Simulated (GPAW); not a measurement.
# How little is enough? Convergence of the optics of MoSe2

Aim: the k-mesh of the sum at mesh points that the static response and the spectrum of MoSe2 need.

Main program and level: GPAW 26.7.0; DFT, PBE, plane-wave PAW (GPAW data sets), scalar-relativistic, RPA, optical limit.

The database entry behind the starting cell has ideal inner coordinates that were not refined, so it need not match the best structure at ambient conditions.

## 1. Starting point

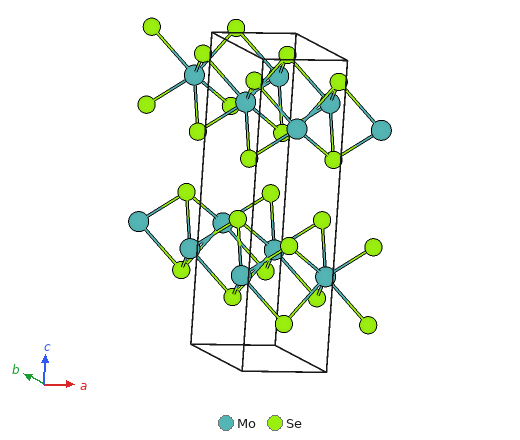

The cell as given, from a free direction (molybdenum teal, selenium green). 2×3×1 cells are drawn.

## 2. Ground state

First the ground state: is it a metal or has it a gap?

File gs.py:

```python
from ase import Atoms
from ase.dft.bandgap import bandgap
from gpaw import GPAW, PW, FermiDirac

atoms = Atoms(['Mo', 'Mo', 'Se', 'Se', 'Se', 'Se'],
              cell=[[3.287999999975, 0.000000000000, 0.000000000000],
                    [-1.643999999988, 2.847491527622, 0.000000000000],
                    [0.000000000000, 0.000000000000, 12.900000000000]],
              scaled_positions=[[0.666666666667, 0.333333333333, 0.750000000000],
                                [0.333333333333, 0.666666666667, 0.250000000000],
                                [0.666666666667, 0.333333333333, 0.375000000000],
                                [0.333333333333, 0.666666666667, 0.875000000000],
                                [0.666666666667, 0.333333333333, 0.125000000000],
                                [0.333333333333, 0.666666666667, 0.625000000000]],
              pbc=[True, True, True])
atoms.calc = GPAW(mode=PW(550), xc='PBE', kpts={'size': (9, 9, 2), 'gamma': True},
                  occupations=FermiDirac(0.05), maxiter=150, txt='gs.txt')
print('energy (eV)', atoms.get_potential_energy())
print('Fermi level (eV)', atoms.calc.get_fermi_level())
print('valence electrons', atoms.calc.get_number_of_electrons())
print('gap (eV)', bandgap(atoms.calc, output=None)[0])
print('direct gap (eV)', bandgap(atoms.calc, direct=True, output=None)[0])
atoms.calc.write('gs.gpw')
```

Launch:

```
> OMP_NUM_THREADS=1 python gs.py
```

Numbers of over 12 decimals in the logs are rounded to 6 here.

The log of the run:

```text
__  _  _
 | _ |_)|_||  |
 |__||  | ||/\| - 26.7.0

Versions:
  Python: 3.12.14
  ASE:    3.29.0
  Numpy:  2.5.5
  Scipy:  1.18.1
  Libxc:  7.0.0

Input parameters:
  mode=PW(ecut=550.0),
  kpts=MonkhorstPack(size=(9, 9, 2), gamma=True),
  maxiter=150,
  occupations=Occupations(name='fermi-dirac', width=0.05, fixmagmom=False),
  xc=XC(name='PBE')

Diagonalizing LCAO Hamiltonian
Converting LCAO to pw mode

        Se

[...]
|         33 |        11.307 |     0.000 |
|        ... |               |           |
|         35 |        14.034 |     0.000 |

Gap: 0.869 eV
Transition (v -> c):
  (s=0, k=0, n=25, [0.00, 0.00, 0.00]) -> (s=0, k=12, n=26, [0.33, 0.33, 0.00])
Direct/indirect transitions are different
Direct gap: 1.361 eV
Transition at: (s=0, k=12, n=25, [0.33, 0.33, 0.00])

--- standard output ---
energy (eV) -40.364711
Fermi level (eV) 8.821674
valence electrons 52.0
gap (eV) 0.868919
direct gap (eV) 1.361003
[key lines of the parts left out:]
Converged in 10 steps
Free energy:     -40.364715
dipole moment: (0.000025, 0.000043, 0.000193)  # |e|*Ang
```

It took 61 s on 1 thread of Arm Neoverse V1, shared host; peak memory 0.23 GiB.

There is a gap, 0.87 eV on this mesh (points off the mesh can give less), so no carriers' term is needed.

## 3. Bands for the response

The response needs many more empty bands than the density does.

File nscf.py:

```python
from ase.dft.bandgap import bandgap
from gpaw import GPAW, FermiDirac

calc = GPAW('gs.gpw').fixed_density(kpts={'size': (12, 12, 3), 'gamma': True}, nbands=96, convergence={'bands': 90},
                                    occupations=FermiDirac(0.001), txt='nscf.txt')
print('gap (eV)', bandgap(calc, output=None)[0])
print('direct gap (eV)', bandgap(calc, direct=True, output=None)[0])
print('top band over the Fermi level (eV)', min(calc.get_eigenvalues(kpt=k)[89] for k in range(len(calc.get_ibz_k_points()))) - calc.get_fermi_level())
calc.write('full.gpw', mode='all')
```

Launch:

```
> OMP_NUM_THREADS=1 python nscf.py
```

The log of the run:

```text
Diagonalizing LCAO Hamiltonian
Converting LCAO to pw mode
convergence criteria:
- Maximum integral of absolute [eigenst]ate change: 4e-08 eV^2 / valence electron
maximum number of iterations: 150

SCF iterations
|iter     |      energy | eigst |  dens |
|iter:   1||             | +3.58 |       |
|iter:   2||             | +2.35 |       |
|iter:   3||             | +1.41 |       |
[...]
|iter:  17||             | -7.11 |       |
|iter:  18||             | -7.37 |       |
|iter:  19||             | -7.58c|       |
SCF steps: 19
  __  _  _
 | _ |_)|_||  |
 |__||  | ||/\| - 26.7.0

Versions:
  Python: 3.12.14
  ASE:    3.29.0
  Numpy:  2.5.5
  Scipy:  1.18.1
  Libxc:  7.0.0

Input parameters:
  mode=PW(ecut=550.0),
  convergence={'bands': 90},
  gpts=array([18, 18, 70]),
  kpts=MonkhorstPack(size=(12, 12, 3), gamma=True),
  maxiter=150,
  nbands=96,
  occupations=Occupations(name='fermi-dirac', width=0.001, fixmagmom=False),
  parallel={},
  xc=XC(name='PBE')

--- standard output ---
gap (eV) 0.868919
direct gap (eV) 1.361003
top band over the Fermi level (eV) 28.680308
```

The job ended after 10 min (1 thread; peak memory 0.51 GiB).

## 4. Dielectric function, RPA

Local fields let the induced charge screen the field inside the cell, which as a rule lowers ε, most along directions where the density is uneven.

File df.py:

```python
from gpaw.response.df import DielectricFunction

df = DielectricFunction('full.gpw', frequencies={'type': 'nonlinear', 'domega0': 0.03, 'omega2': 8},
                        ecut=70,
                        eta=0.12,
                        nbands=90,
                        txt='df.txt')
for direction in ['x', 'z']:
    df.get_dielectric_function(xc='RPA', direction=direction, filename=f'df_{direction}.csv')
```

Launch:

```
> OMP_NUM_THREADS=1 python df.py
```

The log of the run:

```text
Using integrator: PointIntegrator
NonLinearFrequencyDescriptor(from 0.000 to 92.916 eV, 534 points)
Nonperiodic BCs:  [False False False]
Using integrator: PointIntegrator
NonLinearFrequencyDescriptor(from 0.000 to 92.916 eV, 534 points)
Nonperiodic BCs:  [False False False]

Calculating chi0 body with:
    Ground state adapter containing:
    Number of spins: 1
    Number of kpoints: 432
    Number of irreducible kpoints: 50
    Number of completely occupied states: 26
    Number of partially occupied states: 26

    Linear response parametrization:
    q_c: [0.0, 0.0, 0.0]
[...]
Calculating chi0 optical extensions with:
    Ground state adapter containing:
    Number of spins: 1
    Number of kpoints: 432
    Number of irreducible kpoints: 50
    Number of completely occupied states: 26
    Number of partially occupied states: 26

    Linear response parametrization:
    Number of frequency points: 534
    Planewave cutoff: 70.0
    Number of bands: 90
    Number of planewaves: 149
    Broadening (eta): 0.12
Integrating chi0 head and wings.

Symmetries of q_c:
    Direct symmetries (Uq -> q): 12
    Indirect symmetries (TUq -> q): 0
In total 12 allowed symmetries.

50 groups of equivalent kpoints. 88.425926% reduction.

Integral kind: spectral function wings
```

It took 98 s on 1 thread; peak memory 0.82 GiB.

The Im ε has structure finer than the step of the table below, so its rows give means over 0.5 eV, whole bins alone (the curve runs from 0 to 14.0 eV). Peaks (eV: height): E ∥ x 2.82: 22.8; E ∥ z 2.47: 7.00, 7.38: 5.66, 9.48: 7.55.

Values under the direct gap are tails of Lorentzian lines. Table of Im ε by photon energy; means over each step:

| photon energy (eV) | E ∥ x | E ∥ z |
| --- | --- | --- |
| 0.5 | 0.213 | 0.0444 |
| 1.0 | 0.731 | 0.112 |
| 1.5 | 3.33 | 0.288 |
| 2.0 | 8.01 | 1.82 |
| 2.5 | 17.9 | 5.65 |
| 3.0 | 20.8 | 4.36 |
| 3.5 | 16.0 | 3.51 |
| 4.0 | 14.2 | 3.26 |
| 4.5 | 12.2 | 2.54 |
| 5.0 | 9.69 | 2.72 |
| 5.5 | 7.84 | 2.67 |
| 6.0 | 7.11 | 3.08 |
| 6.5 | 5.61 | 3.16 |
| 7.0 | 3.94 | 4.11 |
| 7.5 | 3.19 | 5.27 |
| 8.0 | 2.26 | 3.91 |
| 8.5 | 2.54 | 4.54 |
| 9.0 | 3.07 | 6.59 |
| 9.5 | 4.00 | 7.09 |
| 10.0 | 4.28 | 5.91 |
| 10.5 | 3.97 | 5.61 |
| 11.0 | 3.86 | 5.28 |
| 11.5 | 2.85 | 4.55 |
| 12.0 | 2.46 | 3.52 |
| 12.5 | 2.07 | 2.81 |
| 13.0 | 2.18 | 2.12 |
| 13.5 | 1.59 | 1.71 |

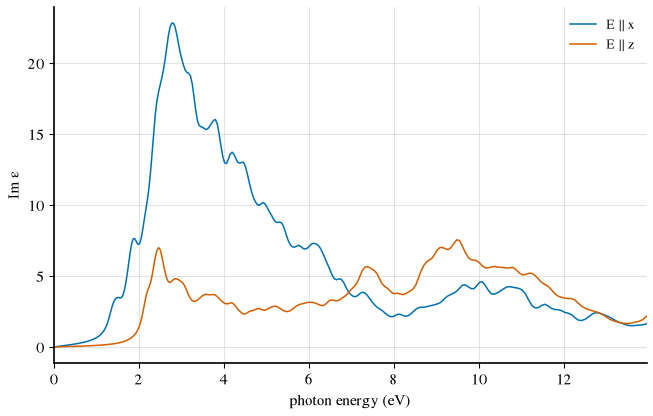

Im ε against photon energy.

## 5. K-mesh of the sum at mesh points

A plain sum over mesh points converges slowly, because sharp features of the joint density of states are sampled at few places.

Changes to df.py since step 4:

```diff
@@ -7,3 +7,3 @@
                         txt='df.txt')
-for direction in ['x', 'z']:
+for direction in ['x']:
     df.get_dielectric_function(xc='RPA', direction=direction, filename=f'df_{direction}.csv')
```

Each run of this series follows a band step on its own mesh, and only the first axis is run.

| k-mesh of the sum at mesh points | electronic dielectric constant ε∞ along x | against the last (%) | curve against the last (%) | time | memory (GiB) |
| --- | --- | --- | --- | --- | --- |
| 6×6×1 | 15.3 | +3.29 | 18.1 | 1.7 min | 0.8 |
| 6×6×2 | 15.29 | +3.22 | 16.0 | 3.4 min | 0.81 |
| 9×9×2 | 14.91 | +0.67 | 8.2 | 5.5 min | 0.81 |
| 12×12×3 | 14.82 | +0.07 | 4.9 | 12 min | 0.82 |
| 15×15×3 | 14.81 | +0.00 | 0.0 | 17 min | 0.83 |

The curve's departure is the area between Im ε of a run and of the last, over the area under the last, as far as both reach. Times are for 1 thread of Arm Neoverse V1, shared host, the bands' step included.

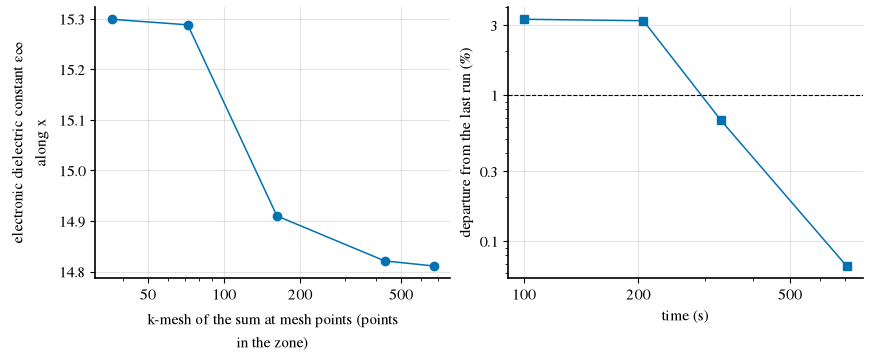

The result against the k-mesh of the sum at mesh points, and its departure from the last run against time; the dashed line marks 1 %.

The Im ε has structure finer than the step of the table below, so its rows give means over 0.5 eV, whole bins alone (the curve runs from 0 to 14.0 eV). Peaks (eV: height): 6×6×1 1.52: 8.09, 2.94: 25.8, 3.98: 16.4, 4.93: 14.6; 9×9×2 2.70: 22.6, 3.98: 17.3, 9.89: 5.35; 15×15×3 2.78: 21.9.

The runs together. Table of Im ε by photon energy; means over each step:

| photon energy (eV) | 6×6×1 | 9×9×2 | 15×15×3 |
| --- | --- | --- | --- |
| 0.5 | 0.288 | 0.226 | 0.211 |
| 1.0 | 1.46 | 0.866 | 0.691 |
| 1.5 | 6.43 | 3.65 | 3.67 |
| 2.0 | 6.18 | 7.88 | 7.53 |
| 2.5 | 15.1 | 18.1 | 18.1 |
| 3.0 | 24.3 | 20.9 | 20.9 |
| 3.5 | 14.0 | 14.7 | 16.0 |
| 4.0 | 13.7 | 15.6 | 14.2 |
| 4.5 | 10.9 | 11.8 | 12.1 |
| 5.0 | 12.0 | 9.53 | 9.50 |
| 5.5 | 8.72 | 7.70 | 8.01 |
| 6.0 | 6.45 | 7.45 | 7.06 |
| 6.5 | 5.46 | 5.71 | 5.58 |
| 7.0 | 3.30 | 3.84 | 4.03 |
| 7.5 | 2.68 | 2.99 | 3.11 |
| 8.0 | 2.79 | 2.43 | 2.31 |
| 8.5 | 3.67 | 2.54 | 2.52 |
| 9.0 | 2.97 | 3.09 | 3.13 |
| 9.5 | 3.15 | 3.67 | 3.79 |
| 10.0 | 4.28 | 4.80 | 4.46 |
| 10.5 | 4.60 | 3.76 | 4.03 |
| 11.0 | 2.93 | 3.38 | 3.53 |
| 11.5 | 2.69 | 3.42 | 3.14 |
| 12.0 | 2.77 | 2.60 | 2.48 |
| 12.5 | 1.99 | 1.99 | 2.09 |
| 13.0 | 2.53 | 1.84 | 1.91 |
| 13.5 | 1.75 | 1.61 | 1.75 |

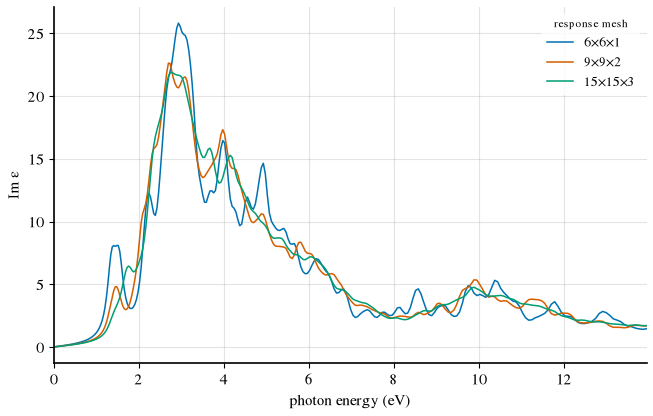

Im ε against photon energy.

From 9×9×2 on, the result stays within 1 % of the last run, at 32 % of its time. The whole curve is within 5 % from 12×12×3 on.

## 6. What came out

| Property | Result |
| --- | --- |
| k-mesh of the sum at mesh points | 9×9×2 (14.91, 5.5 min) |

What this shows: Settings that hold the static response within 1 %: k-mesh of the sum at mesh points: 9×9×2. The cheapest run is off by 3.3 %. For the whole curve within 5 %: k-mesh of the sum at mesh points: 12×12×3. The other settings weren't varied here. Convergence concerns the numerics only. Excitons and phonon-assisted transitions are missing; PBE gaps are as a rule too small, which pulls the onset down and ε∞ up. The sum runs over mesh points, so small or evenly spaced maxima can still be ripples of the mesh. In this version of GPAW the matrix elements of the optical limit are incomplete, which can lower ε − 1 by up to a tenth where first-row anions or d states rule, and shift it by more in d metals.

[Machine, clock and banner lines and Python warnings are left out of the logs.]

[Logs are printed without paths, hosts, clocks, repeated set-up lines and the standing remarks that a program may print on its own settings, such as how far it seeks lower states.]

[Hosts, paths, dates, database ids (printed as entryN), source tags and the programs' standing remarks are cut or masked in the printed files.]
